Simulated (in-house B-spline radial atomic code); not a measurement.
**I²⁹⁺: ionisation energy by several methods**

How far do functionals differ on the ionisation energy of I²⁹⁺? Each run solves I²⁹⁺ and then the next ion ([Ar] 3d5).

Method: Dirac-Coulomb, several functionals; spherical all-electron atom at the radial basis limit. Code: in-house B-spline radial atomic code version 1.

## Step 1: The system

| Item | Value |
| --- | --- |
| element | iodine (Z = 53) |
| charge | +29 |
| electrons | 24 |
| configuration | [Ar] 3d6 |
| nucleus | Fermi, rms radius 4.750 fm |

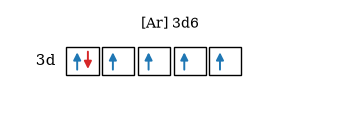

Outer shells as boxes.

The boxes only draw the filling; these runs are spin-restricted and spherical.

## Step 2: OLYP, a GGA

The run's settings:

```ini
Z = 53
electrons = 24.0
configuration = [Ar] 3d6
hamiltonian = dirac
method = optx,lyp
spin_polarised = False
nucleus = fermi
rms_radius = 4.75
mass_number = 127
atomic_mass = 126.904472592
speed_of_light = 137.035999084
```

From the run's result record (rounded, not every field):

```text
{
  "status": "converged",
  "scf [iteration, energy, orbital gradient]": [
    [1, -6554.27851589, 3.46],
    [2, -6596.06129098, 0.785],
    [3, -6597.95800011, 0.312],
    [4, -6598.25443558, 0.123],
    [5, -6598.30461664, 0.026],
    [6, -6598.30738082, 0.00019],
    [7, -6598.3073809, 6.63e-06],
    [8, -6598.3073809, 5.42e-08]
  ],
  "energy [hartree]": {"total": -6598.3073809, "kinetic": 7020.34548786, "nuclear": -14919.0836977, "coulomb": 1442.56083502, "xc": -142.130006115},
  "breit [hartree]": {"gaunt": 5.753466, "retardation": -0.5789554, "frequency_dependence": -0.05703588},
  "qed [hartree]": {"self_energy": 4.098827, "uehling": -0.5600131, "wichmann_kroll": 0.0128227},
  "recoil [hartree]": 0.02000612,
  "total_with_corrections [hartree]": -6589.6182639,
  "orbitals [hartree, bohr; first row names the columns]": [
    ["name", "occ", "eps", "<r>", "<r^2>", "<1/r>", "r_max", "density_at_nucleus", "small_component", "breit_shift", "self_energy", "hyperfine_A/g_I (MHz)"],
    ["1s1/2", 2.0, -1256.0323, 0.027226, 0.0010048, 56.828, 0.017539, 103280.0, 0.038101, 2.9982, 1.7222, 46624000.0],
    ["2s1/2", 2.0, -231.13142, 0.11622, 0.015971, 13.326, 0.099061, 12502.0, 0.0082207, 0.34938, 0.22071, 5462200.0],
    ["2p1/2", 2.0, -219.9056, 0.097988, 0.011797, 13.294, 0.075981, 345.07, 0.0082293, 0.54274, 0.0021972, 1714000.0],
    ["2p3/2", 4.0, -208.83764, 0.10358, 0.013052, 12.265, 0.080738, "-", 0.0078216, 0.39303, 0.020274, 259130.0],
    ["3s1/2", 2.0, -76.753777, 0.29935, 0.1022, 4.9987, 0.27811, 2759.6, 0.0026953, 0.074147, 0.050421, 1199900.0],
    ["3p1/2", 2.0, -72.2736, 0.28742, 0.095615, 4.9236, 0.26351, 84.392, 0.0026426, 0.11201, 0.0016319, 368130.0],
    ["3p3/2", 4.0, -69.920297, 0.29715, 0.10199, 4.6689, 0.27315, "-", 0.0025393, 0.080244, 0.0052802, 55953.0],
    ["3d3/2", 2.4, -62.471647, 0.26353, 0.081062, 4.5431, 0.21788, "-", 0.0024215, 0.060122, -0.00045496, 27740.0],
    ["3d5/2", 3.6, -61.94714, 0.26655, 0.082787, 4.4776, 0.22056, "-", 0.0023913, 0.044092, 0.00095872, 11411.0]
  ],
  "sum_r [bohr^k]": {"-1": 281.4963, "1": 4.851366, "2": 1.405917},
  "density_at_nucleus [bohr^-3]": 237939.5,
  "radius_at_0.001 [bohr]": 0.9178,
  "radius_enclosing [bohr]": {"0.5": 0.1857, "0.9": 0.3786, "0.99": 0.552},
  "slater [hartree]": {
    "F0(3p1/2,3p1/2)": 3.1301,
    "F0(3p1/2,3p3/2)": 3.0762,
    "G2(3p1/2,3p3/2)": 1.5343,
    "F0(3p1/2,3d3/2)": 3.2417,
    "G1(3p1/2,3d3/2)": 1.7435,
    "F0(3p1/2,3d5/2)": 3.2257,
    "G3(3p1/2,3d5/2)": 1.1436,
    "F0(3p3/2,3p3/2)": 3.0259,
    "F2(3p3/2,3p3/2)": 1.523,
    "F0(3p3/2,3d3/2)": 3.1792,
    "F2(3p3/2,3d3/2)": 1.5235,
    "G1(3p3/2,3d3/2)": 1.6435,
    "G3(3p3/2,3d3/2)": 1.0883,
    "F0(3p3/2,3d5/2)": 3.1642,
    "F2(3p3/2,3d5/2)": 1.5252,
    "G1(3p3/2,3d5/2)": 1.6566,
    "G3(3p3/2,3d5/2)": 1.097,
    "F0(3d3/2,3d3/2)": 3.4353,
    "F2(3d3/2,3d3/2)": 1.7499,
    "F0(3d3/2,3d5/2)": 3.4156,
    "F2(3d3/2,3d5/2)": 1.743,
    "G2(3d3/2,3d5/2)": 1.7287,
    "G4(3d3/2,3d5/2)": 1.1133,
    "F0(3d5/2,3d5/2)": 3.3964,
    "F2(3d5/2,3d5/2)": 1.7366,
    "F4(3d5/2,3d5/2)": 1.1187
  },
  "ionisation_energy [hartree]": 63.7109238,
  "ionisation_energy_with_corrections [hartree]": 63.6853006
}
```

Wall time 0.94 s (1 thread, shared host).

The run also solves the next ion with the same method; the record keeps the difference, ionisation_energy. radius_at_0.001 is where the density falls to 0.001 electrons per bohr³.

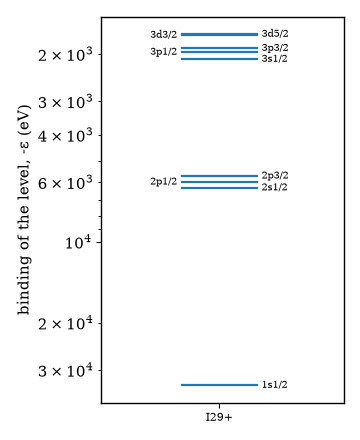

Orbital energies of this run on a logarithmic scale.

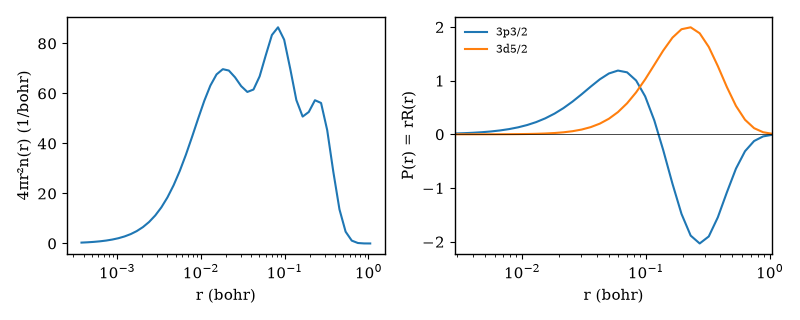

Radial density (left) and the radial functions of 3p3/2, 3d5/2 (right).

Clear maxima of the radial density (full grid of the record): 0.018, 0.083, 0.23 bohr.

X-ray form factor of the spherical density:

| sinθ/λ (1/Å) | f (electrons) |
| --- | --- |
| 0 | 24.000 |
| 0.1 | 23.897 |
| 0.2 | 23.591 |
| 0.3 | 23.093 |
| 0.4 | 22.421 |
| 0.6 | 20.652 |
| 0.8 | 18.508 |
| 1 | 16.227 |
| 1.4 | 12.023 |
| 1.8 | 8.959 |
| 2.5 | 6.200 |
| 4 | 3.948 |
| 6 | 2.070 |

## Step 3: AM05, a GGA

Settings: those of step 2 with these lines changed.

```diff
@@ -4,3 +4,3 @@
 hamiltonian = dirac
-method = optx,lyp
+method = am05
 spin_polarised = False
```

Main fields:

```text
{
  "status": "converged",
  "iterations": 8,
  "energy [hartree]": {"total": -6590.98579698, "kinetic": 7011.34832625, "nuclear": -14908.9709073, "coulomb": 1441.33162475, "xc": -134.694840688},
  "breit [hartree]": {"gaunt": 5.744328, "retardation": -0.5781747, "frequency_dependence": -0.05691893},
  "qed [hartree]": {"self_energy": 4.092277, "uehling": -0.559073, "wichmann_kroll": 0.01280273},
  "recoil [hartree]": 0.01998296,
  "total_with_corrections [hartree]": -6582.31057296,
  "orbitals [hartree, bohr; first row names the columns]": [
    ["name", "occ", "eps", "<r>"],
    ["1s1/2", 2.0, -1254.8021, 0.027242],
    ["2s1/2", 2.0, -230.76707, 0.11631],
    ["2p1/2", 2.0, -219.58706, 0.098046],
    ["2p3/2", 4.0, -208.53608, 0.10364],
    ["3s1/2", 2.0, -76.577148, 0.29978],
    ["3p1/2", 2.0, -72.121003, 0.28773],
    ["3p3/2", 4.0, -69.771313, 0.29752],
    ["3d3/2", 2.4, -62.338345, 0.26377],
    ["3d5/2", 3.6, -61.815138, 0.26679]
  ],
  "sum_r [bohr^k]": {"-1": 281.3054, "1": 4.856354, "2": 1.40905},
  "ionisation_energy [hartree]": 63.5789471,
  "ionisation_energy_with_corrections [hartree]": 63.553401
}
```

Run time: 0.93 s. Hardware: 1 thread, shared host.

## Step 4: BP86, a GGA

Settings: those of step 3 with these lines changed.

```diff
@@ -4,3 +4,3 @@
 hamiltonian = dirac
-method = am05
+method = b88,p86
 spin_polarised = False
```

Main fields:

```text
{
  "status": "converged",
  "iterations": 8,
  "energy [hartree]": {"total": -6597.53602931, "kinetic": 7019.88009799, "nuclear": -14917.9795173, "coulomb": 1441.87741756, "xc": -141.314027611},
  "breit [hartree]": {"gaunt": 5.753518, "retardation": -0.5787831, "frequency_dependence": -0.05705984},
  "qed [hartree]": {"self_energy": 4.101708, "uehling": -0.5604473, "wichmann_kroll": 0.0128317},
  "recoil [hartree]": 0.02000748,
  "total_with_corrections [hartree]": -6588.84425426,
  "orbitals [hartree, bohr; first row names the columns]": [
    ["name", "occ", "eps", "<r>"],
    ["1s1/2", 2.0, -1256.2902, 0.02722],
    ["2s1/2", 2.0, -230.97613, 0.11622],
    ["2p1/2", 2.0, -219.73672, 0.097986],
    ["2p3/2", 4.0, -208.66259, 0.10358],
    ["3s1/2", 2.0, -76.657193, 0.29955],
    ["3p1/2", 2.0, -72.173216, 0.28762],
    ["3p3/2", 4.0, -69.822126, 0.29739],
    ["3d3/2", 2.4, -62.355536, 0.26379],
    ["3d5/2", 3.6, -61.832349, 0.26681]
  ],
  "sum_r [bohr^k]": {"-1": 281.4754, "1": 4.854715, "2": 1.408086},
  "ionisation_energy [hartree]": 63.5961843,
  "ionisation_energy_with_corrections [hartree]": 63.5706117
}
```

Run time: 1.8 s. Hardware: 1 thread, shared host.

## Step 5: All methods side by side

| method | rung | total energy (hartree) | ΔSCF (eV) | with Breit, QED, recoil (eV) | −ε highest (eV) | corrected ΔSCF less tabulated (eV) |
| --- | --- | --- | --- | --- | --- | --- |
| OLYP | GGA | -6598.3074 | 1733.66 | 1732.97 | 1685.67 (3d5/2) | +12.97 |
| AM05 | GGA | -6590.9858 | 1730.07 | 1729.38 | 1682.08 (3d5/2) | +9.38 |
| BP86 | GGA | -6597.5360 | 1730.54 | 1729.84 | 1682.54 (3d5/2) | +9.84 |

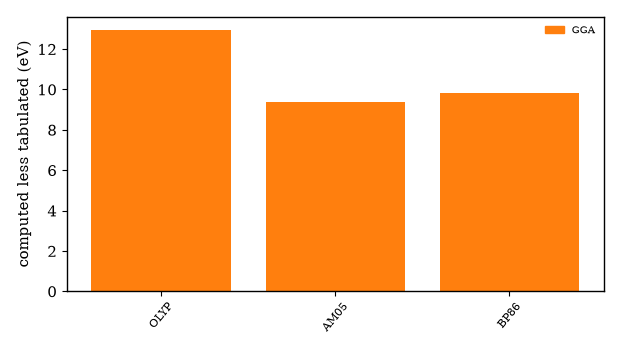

Error of each method against the tabulated value; one colour a rung.

Against the tabulated ionisation energy, 1720 ± 4 eV (tabulated theoretical; NIST Atomic Spectra Database), the best here is AM05 (+9.38 eV) and the worst OLYP (+12.97 eV, or 0.75 %). All methods miss on the same side by much the same amount, which points to something that they share. Open shells are averaged (over orientations, and over spins where the run is restricted), while tables refer to the lowest levels.

Members of this set that are not shown: 1 used exact exchange with fractional occupations of an open shell, which is unsound here.

Cost against accuracy (CPU time on one thread of a shared host; * marks runs that also wrote radial tables):

| method | CPU time | miss (eV) |
| --- | --- | --- |
| AM05 | 0.93 s | +9.38 |
| OLYP* | 0.94 s | +12.97 |
| BP86 | 1.8 s | +9.84 |
